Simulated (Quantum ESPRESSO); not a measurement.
# Bands by layer and vacuum level of monolayer T-CdI2, part 3 of 5

Aim: the bands that angle-resolved photoemission would see on monolayer T-CdI2, and the vacuum level. Spin–orbit coupling is left out of the bands unless a step names it.

Quantum ESPRESSO 7.5; DFT, PBEsol, plane waves, ultrasoft GBRV pseudopotentials, scalar-relativistic.

So far, gap on the k-mesh (eV): step 2 (the crystal that the slab is cut from) 2.31.

### Step 4. Self-consistent run

The self-consistent run comes first.

The input, scf.in:

```
&control
  calculation = 'scf'
  prefix = 'pes'
  outdir = './tmp'
  pseudo_dir = './pp'
  tprnfor = .true.
/
&system
  ibrav = 0
  nat = 3
  ntyp = 2
  ecutwfc = 40.0
  ecutrho = 200.0
  occupations = 'smearing'
  nbnd = 21
  smearing = 'fd'
  degauss = 0.00147
/
&electrons
  conv_thr = 1.8e-08
  mixing_beta = 0.3
  electron_maxstep = 120
  mixing_mode = 'local-TF'
/
ATOMIC_SPECIES
I 126.9045 i_pbesol_v1.uspp.F.UPF
Cd 112.4140 cd_pbesol_v1.uspp.F.UPF
CELL_PARAMETERS angstrom
 4.244000150 0.000000000 0.000000000
 -2.122000080 3.675410230 0.000000000
 0.000000000 0.000000000 18.418527770
ATOMIC_POSITIONS crystal
I 0.333333330 0.666666670 0.591561480
Cd 0.000000000 0.000000000 0.500000000
I 0.666666670 0.333333330 0.408438520
K_POINTS automatic
6 6 1 0 0 0
```

Launch:

```
$ OMP_NUM_THREADS=1 mpirun -n 4 pw.x -nk 4 -in scf.in > scf.out
```

Output:

```text
[banner, memory and clock lines left out]
Program PWSCF v.7.5 starts

          URL

     Message from routine setup:
     using ibrav=0 with symmetry is DISCOURAGED, use correct ibrav instead

     G-vector sticks info

     bravais-lattice index     =            0
     lattice parameter (alat)  =       8.0200  a.u.
     unit-cell volume          =    1938.7987 (a.u.)^3
     number of atoms/cell      =            3
     number of atomic types    =            2
     number of electrons       =        26.00
     number of Kohn-Sham states=           21
     kinetic-energy cutoff     =      40.0000  Ry
     charge density cutoff     =     200.0000  Ry
     scf convergence threshold =      1.8E-08
     mixing beta               =       0.3000
     number of iterations used =            8  local-TF  mixing
     Exchange-correlation= SLA  PW   PSX  PSC
                           (   1   4  10   8   0   0   0)

     celldm(1)=   8.019998  celldm(2)=   0.000000  celldm(3)=   0.000000
     celldm(4)=   0.000000  celldm(5)=   0.000000  celldm(6)=   0.000000

     crystal axes: (cart. coord. in units of alat)
               a(1) = (   1.000000   0.000000   0.000000 )
               a(2) = (  -0.500000   0.866025   0.000000 )
               a(3) = (   0.000000   0.000000   4.339898 )

     reciprocal axes: (cart. coord. in units 2 pi/alat)
               b(1) = (  1.000000  0.577351 -0.000000 )
               b(2) = (  0.000000  1.154701  0.000000 )
               b(3) = (  0.000000 -0.000000  0.230420 )

     PseudoPot. # 1 for I  read from file:
     ./pp/i_pbesol_v1.uspp.F.UPF
     Pseudo is Ultrasoft + core correction, Zval =  7.0
     Generated by new atomic code, or converted to UPF format
     Using radial grid of  893 points,  6 beta functions with:
                l(1) =   0
                l(2) =   0
                l(3) =   1
                l(4) =   1
                l(5) =   2
                l(6) =   2
     Q(r) pseudized with  8 coefficients,  rinner =    1.500   1.500   1.500
                                                       1.500   1.500

     PseudoPot. # 2 for Cd read from file:
     ./pp/cd_pbesol_v1.uspp.F.UPF
     Pseudo is Ultrasoft + core correction, Zval = 12.0
     Generated by new atomic code, or converted to UPF format
     Using radial grid of  889 points,  6 beta functions with:
                l(1) =   0
                l(2) =   0
                l(3) =   1
                l(4) =   1
                l(5) =   2
                l(6) =   2
     Q(r) pseudized with  6 coefficients,  rinner =    1.000   1.000   1.000
                                                       1.000   1.000

     atomic species   valence    mass     pseudopotential
     I                 7.00   126.90450     I ( 1.00)
     Cd               12.00   112.41400     Cd( 1.00)

     12 Sym. Ops., with inversion, found

   Cartesian axes

     site n.     atom                  positions (alat units)
         1        I      tau(   1) = (  -0.0000000   0.5773500   2.5673165  )
         2        Cd     tau(   2) = (   0.0000000   0.0000000   2.1699490  )
         3        I      tau(   3) = (   0.5000000   0.2886750   1.7725815  )

     number of k points=     7  Fermi-Dirac smearing, width (Ry)=  0.0015
                       cart. coord. in units 2pi/alat
        k(    1) = (   0.0000000   0.0000000   0.0000000), wk =   0.0555556
        k(    2) = (   0.0000000   0.1924502   0.0000000), wk =   0.3333333
        k(    3) = (   0.0000000   0.3849004   0.0000000), wk =   0.3333333
        k(    4) = (   0.0000000  -0.5773505   0.0000000), wk =   0.1666667
        k(    5) = (   0.1666667   0.2886753   0.0000000), wk =   0.3333333
        k(    6) = (   0.1666667   0.4811254   0.0000000), wk =   0.6666667
        k(    7) = (   0.3333333   0.5773505   0.0000000), wk =   0.1111111

     Dense  grid:    92509 G-vectors     FFT dimensions: (  40,  40, 160)

     Smooth grid:    66063 G-vectors     FFT dimensions: (  36,  36, 144)

     Check: negative core charge=   -0.000002

     Initial potential from superposition of free atoms

     starting charge      25.4998, renormalised to      26.0000

     negative rho (up, down):  2.114E-02 0.000E+00
     Starting wfcs are   17 randomized atomic wfcs +    4 random wfcs

     per-process dynamical memory:    67.7 Mb

     Self-consistent Calculation

     iteration #  1     ecut=    40.00 Ry     beta= 0.30
     Davidson diagonalization with overlap
     ethr =  1.00E-02,  avg # of iterations =  8.7

     Threshold (ethr) on eigenvalues was too large:
     Diagonalizing with lowered threshold

     Davidson diagonalization with overlap
     ethr =  9.86E-05,  avg # of iterations =  5.7

     negative rho (up, down):  2.059E-02 0.000E+00

     total energy              =    -244.86670677 Ry
     estimated scf accuracy    <       0.02844333 Ry

     iteration #  2     ecut=    40.00 Ry     beta= 0.30
     Davidson diagonalization with overlap
     ethr =  1.09E-04,  avg # of iterations =  1.0

     negative rho (up, down):  1.991E-02 0.000E+00

     total energy              =    -244.85893757 Ry
     estimated scf accuracy    <       0.01801464 Ry

     iteration #  3     ecut=    40.00 Ry     beta= 0.30
     Davidson diagonalization with overlap
     ethr =  6.93E-05,  avg # of iterations =  2.0

     negative rho (up, down):  2.044E-02 0.000E+00

     total energy              =    -244.86185523 Ry
     estimated scf accuracy    <       0.00058665 Ry

     iteration #  4     ecut=    40.00 Ry     beta= 0.30
     Davidson diagonalization with overlap
     ethr =  2.26E-06,  avg # of iterations =  7.6

     negative rho (up, down):  2.100E-02 0.000E+00

     total energy              =    -244.86184648 Ry
     estimated scf accuracy    <       0.00024067 Ry

     iteration #  5     ecut=    40.00 Ry     beta= 0.30
     Davidson diagonalization with overlap
     ethr =  9.26E-07,  avg # of iterations =  2.4

     negative rho (up, down):  2.090E-02 0.000E+00

     total energy              =    -244.86186168 Ry
     estimated scf accuracy    <       0.00007343 Ry

     iteration #  6     ecut=    40.00 Ry     beta= 0.30
     Davidson diagonalization with overlap
     ethr =  2.82E-07,  avg # of iterations =  1.3

     negative rho (up, down):  2.055E-02 0.000E+00

     total energy              =    -244.86186142 Ry
     estimated scf accuracy    <       0.00005421 Ry

     iteration #  7     ecut=    40.00 Ry     beta= 0.30
     Davidson diagonalization with overlap
     ethr =  2.08E-07,  avg # of iterations =  3.0

     negative rho (up, down):  2.060E-02 0.000E+00

     total energy              =    -244.86186808 Ry
     estimated scf accuracy    <       0.00002147 Ry

     iteration #  8     ecut=    40.00 Ry     beta= 0.30
     Davidson diagonalization with overlap
     ethr =  8.26E-08,  avg # of iterations =  1.1

     negative rho (up, down):  2.095E-02 0.000E+00

     total energy              =    -244.86186531 Ry
     estimated scf accuracy    <       0.00001290 Ry

     iteration #  9     ecut=    40.00 Ry     beta= 0.30
     Davidson diagonalization with overlap
     ethr =  4.96E-08,  avg # of iterations =  2.0

     negative rho (up, down):  2.089E-02 0.000E+00

     total energy              =    -244.86186802 Ry
     estimated scf accuracy    <       0.00000041 Ry

     iteration # 10     ecut=    40.00 Ry     beta= 0.30
     Davidson diagonalization with overlap
     ethr =  1.58E-09,  avg # of iterations =  4.9

     negative rho (up, down):  2.091E-02 0.000E+00

     total energy              =    -244.86186845 Ry
     estimated scf accuracy    <       0.00000021 Ry

     iteration # 11     ecut=    40.00 Ry     beta= 0.30
     Davidson diagonalization with overlap
     ethr =  7.97E-10,  avg # of iterations =  2.0

     negative rho (up, down):  2.094E-02 0.000E+00

     total energy              =    -244.86186845 Ry
     estimated scf accuracy    <       0.00000004 Ry

     iteration # 12     ecut=    40.00 Ry     beta= 0.30
     Davidson diagonalization with overlap
     ethr =  1.44E-10,  avg # of iterations =  1.4

     negative rho (up, down):  2.095E-02 0.000E+00

     End of self-consistent calculation

          k = 0.0000 0.0000 0.0000 (  8171 PWs)   bands (ev):

   -14.5626 -14.0092 -10.0001 -10.0001  -9.8687  -9.7836  -9.7836  -5.8448
    -3.3404  -2.8417  -2.8417  -2.5202  -2.5202   0.3771   1.8603   3.1627
     3.4001   3.6894   3.6894   4.2767   5.4094

          k = 0.0000 0.1925 0.0000 (  8254 PWs)   bands (ev):

   -14.4325 -13.9785  -9.9803  -9.9400  -9.8408  -9.7905  -9.7788  -5.8486
    -3.8272  -3.2537  -3.1928  -3.1875  -2.5282   0.8882   2.5235   3.2060
     3.5585   3.7544   4.1150   4.7628   5.1327

          k = 0.0000 0.3849 0.0000 (  8286 PWs)   bands (ev):

   -14.1402 -13.9219  -9.9599  -9.8765  -9.7861  -9.7460  -9.7189  -6.1259
    -5.0059  -3.9989  -3.7154  -3.0023  -2.6412   0.3753   2.6317   3.6731
     4.2560   4.4810   4.4821   4.9023   5.3434

          k = 0.0000-0.5774 0.0000 (  8294 PWs)   bands (ev):

   -13.9547 -13.9155  -9.9590  -9.8875  -9.7722  -9.7182  -9.6096  -6.4278
    -5.4876  -4.0522  -3.9394  -2.9451  -2.7049  -0.0386   2.5292   3.7772
     3.8257   4.4507   5.6793   5.6985   5.9721

          k = 0.1667 0.2887 0.0000 (  8270 PWs)   bands (ev):

   -14.2198 -13.9341  -9.9535  -9.8612  -9.8102  -9.7710  -9.7575  -5.9821
    -4.5008  -4.2683  -3.4171  -3.0859  -2.8521   0.9004   3.2907   3.3091
     3.8925   4.2344   4.6290   4.8924   5.1200

          k = 0.1667 0.4811 0.0000 (  8297 PWs)   bands (ev):

   -13.9751 -13.8982  -9.9171  -9.8537  -9.7745  -9.7372  -9.6704  -6.3043
    -5.2116  -4.4516  -4.0427  -3.1587  -2.8659   0.5138   3.2849   3.7420
     4.2998   4.4214   5.1411   5.7339   5.9941

          k = 0.3333 0.5774 0.0000 (  8268 PWs)   bands (ev):

   -13.8882 -13.8882  -9.8258  -9.8258  -9.7552  -9.7398  -9.7398  -6.3173
    -4.9197  -4.9197  -4.5938  -3.0871  -3.0871   0.6748   3.6730   3.6730
     5.1510   5.3374   5.7220   5.8536   5.8536

     the Fermi energy is    -1.6646 ev

!    total energy              =    -244.86186844 Ry
     estimated scf accuracy    <       0.00000001 Ry
     smearing contrib. (-TS)   =       0.00000000 Ry
     internal energy E=F+TS    =    -244.86186844 Ry

     The total energy is F=E-TS. E is the sum of the following terms:
     one-electron contribution =    -523.88749326 Ry
     hartree contribution      =     272.31684717 Ry
     xc contribution           =    -134.81732818 Ry
     ewald contribution        =     141.52610583 Ry

     convergence has been achieved in  12 iterations

     negative rho (up, down):  2.095E-02 0.000E+00

     Forces acting on atoms (cartesian axes, Ry/au):

     atom    1 type  1   force =     0.00000000    0.00000000    0.00199865
     atom    2 type  2   force =     0.00000000    0.00000000    0.00000000
     atom    3 type  1   force =     0.00000000    0.00000000   -0.00199865

     Total force =     0.002827     Total SCF correction =     0.000105

     XML data file, charge density, pseudopotentials, collected wavefunctions

                                        0.00s GPU  (     110 calls)
```

The job ended after 67 s (4 MPI ranks of Intel Xeon at 2.50GHz (Skylake/Cascade Lake), shared host).

This step gave:

- free energy: -3331.5154 eV

### Step 5. Planar potential and vacuum level

pp.x writes the bare plus Hartree potential and average.x takes its planar mean, whose flat part in the vacuum is the vacuum level.

The input, pp.in:

```
&inputpp
  prefix = 'pes'
  outdir = './tmp'
  filplot = 'v.dat'
  plot_num = 11
/
```

The input, average.in:

```
1
v.dat
1.0
400
3
3.779
```

Launch:

```
$ OMP_NUM_THREADS=1 pp.x -in pp.in > pp.out
$ OMP_NUM_THREADS=1 average.x < average.in > average.out
```

Output:

```text
[banner, memory and clock lines left out]
Program POST-PROC v.7.5 starts

          URL

     ./tmp/pes.save/

     IMPORTANT: XC functional enforced from input :
     Exchange-correlation= PBESOL
                           (   1   4  10   8   0   0   0)
     Any further DFT definition will be discarded
     Please, verify this is what you really want

     G-vector sticks info

     Check: negative core charge=   -0.000002

     negative rho (up, down):  2.095E-02 0.000E+00

     Calling punch_plot, plot_num =  11
     Writing data to file  v.dat
     Message from routine chdens:
     namelist plot not found or invalid, exiting
```

Run time: 8 s. Hardware: 1 MPI rank.

Numbers from this step:

| Property | Result |
| --- | --- |
| ionisation potential, upper face | 6.339 eV |
| upper vacuum level less the lowest empty level (Kohn–Sham affinity) | 3.857 eV |
| ionisation potential, lower face | 6.339 eV |

From the valence-band maximum. Table of planar mean, electrostatic potential by z:

| z (Å) | planar mean, electrostatic potential (eV) |
| --- | --- |
| 0 | 6.34 |
| 1 | 6.34 |
| 2 | 6.34 |
| 3 | 6.34 |
| 4 | 6.34 |
| 5 | 6.31 |
| 6 | 5.77 |
| 7 | -3.80 |
| 8 | -5.91 |
| 9 | -3.55 |
| 10 | -1.57 |
| 11 | -9.71 |
| 12 | 4.39 |
| 13 | 6.24 |
| 14 | 6.33 |
| 15 | 6.34 |
| 16 | 6.34 |
| 17 | 6.34 |
| 18 | 6.34 |

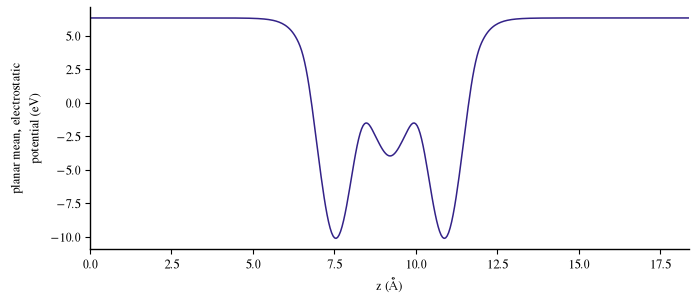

Planar mean, electrostatic potential, plotted against z.

(Part 3 of 5 ends here.)

[Logs are printed without paths, hosts, clocks, repeated set-up lines and the standing remarks that a program may print on its own settings, such as how far it seeks lower states.]

[Hosts, paths, dates, database ids (printed as entryN), source tags and the programs' standing remarks are cut or masked in the printed files.]

[Maps of the electrostatic potential energy from the unnamed code leave out the sawtooth potential of an applied field or a dipole correction, so their vacuum need not be flat; work functions include it.]
